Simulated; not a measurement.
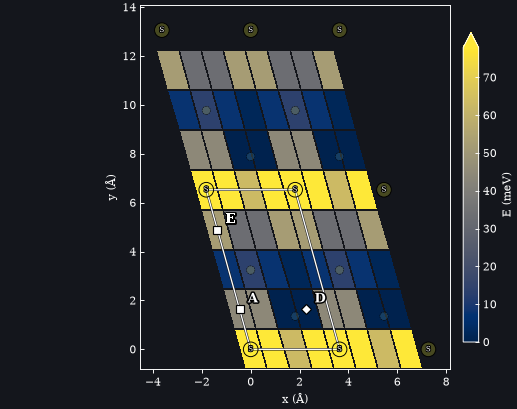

N₂ on a ZrS₂(011) slab cut from the P-3m1 phase, its upper half relaxed before the scan (6 atoms of substrate and one adsorbate in a 1 × 1 cell). N2 is moved over the surface cell at a fixed height above a rigid substrate; the origin of the map has the adsorbate above S6; the height is held at 2.90 Å. Places are given modulo a cell vector. The map is drawn in real space over the plane of the surface. The scan uses a 4 × 4 grid; 10 points were computed and 6 follow by symmetry. Energies: meV, counted from the lowest grid point. With one adsorbate in each 1 × 1 cell, its nearest image is 3.6 Å away, so neighbouring adsorbates interact. At a fixed height the lowest place need not be the adsorption site. The calculation used an electronic-structure code, DFT PBE+D3(BJ), scalar-relativistic, plane waves, PAW. Settings: cutoff 420 eV, k-mesh 8×4×1, gaussian smearing 0.05 eV, no spin polarisation.

In the figure: one coloured cell a grid point, labelled circles for the atoms of the top layer and small ones for the second layer, the outline of one cell of the 2 × 2 shown, one colour for all values above the top of the scale, lettered points.

Is E the lowest point of the computed grid?

No. E lies 52 meV above the lowest grid point, which is at (2/4, 1/4) of the cell vectors.

Rank the lettered points by energy, lowest first.

D (0 meV), A (44 meV), E (52 meV).

PAW datasets: the set soft_1.

Cost: the run behind this (8 atoms in its input) took 6.6 min on one thread of Intel Xeon Platinum 8259CL (Skylake/Cascade Lake). The command was `dft run input.yaml --threads 1 --pin off --max-ram 3072MiB --backend cpu --events-out ev --progress --plain --runs-dir out`. The host was shared, so the time is rough. The program was a development build.
